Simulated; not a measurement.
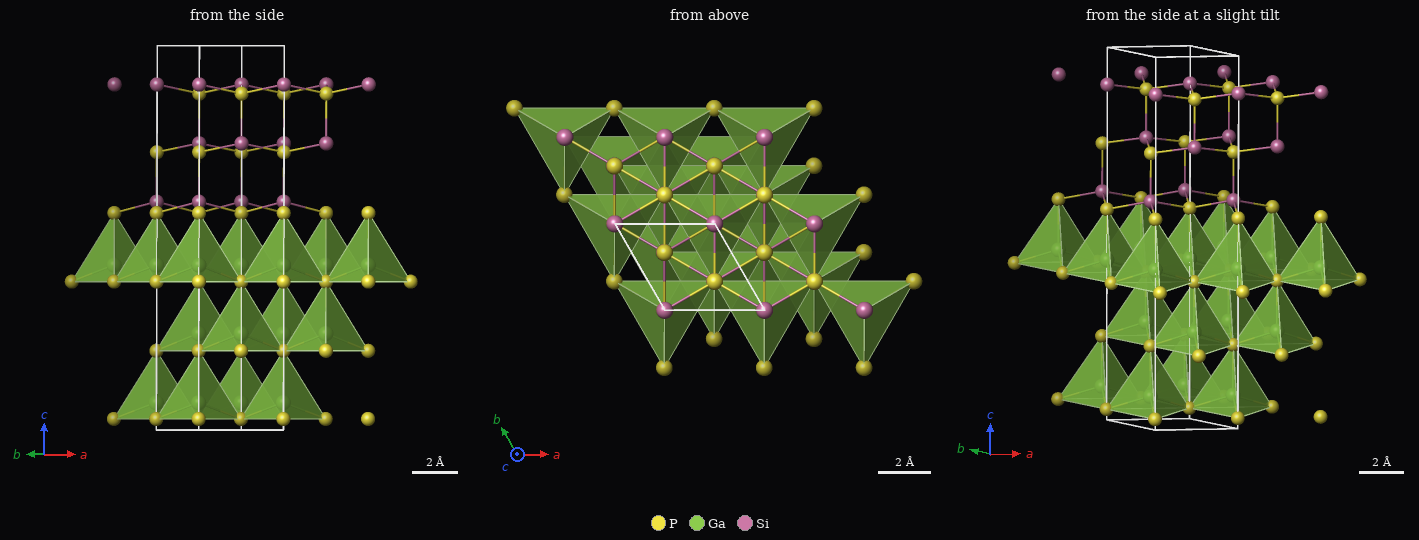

A polyhedral picture of a periodic stack of two materials, seen from the side, from above and from the side at a slight tilt; the box is the simulation cell in a reduced setting, and 2×2 cells are drawn in the plane (a layer on the cell's face shows at both ends).

**Which crystals and which planes make up the interface?**

GaP (1 1 1) (F-43m, 6 atoms) and SiP (1 1 1) (F-43m, 6 atoms).

**Give the in-plane cell and the period of the stack.**

The in-plane vectors are 3.85 and 3.85 Å long, those of GaP, to which SiP is strained; the stack repeats after 17.4 Å.

The atoms and the stacking vector were relaxed with the program, DFT PBEsol, scalar-relativistic, plane waves, PAW, the in-plane cell held. The two parents, named as they started, are listed structures, not always the stable forms, and thin layers can change their stacking on relaxation.

Run time: the PBEsol cell relaxation behind this (12 atoms in its input) took 5.1 min of wall time on one thread (processor not recorded). The program was a development build.
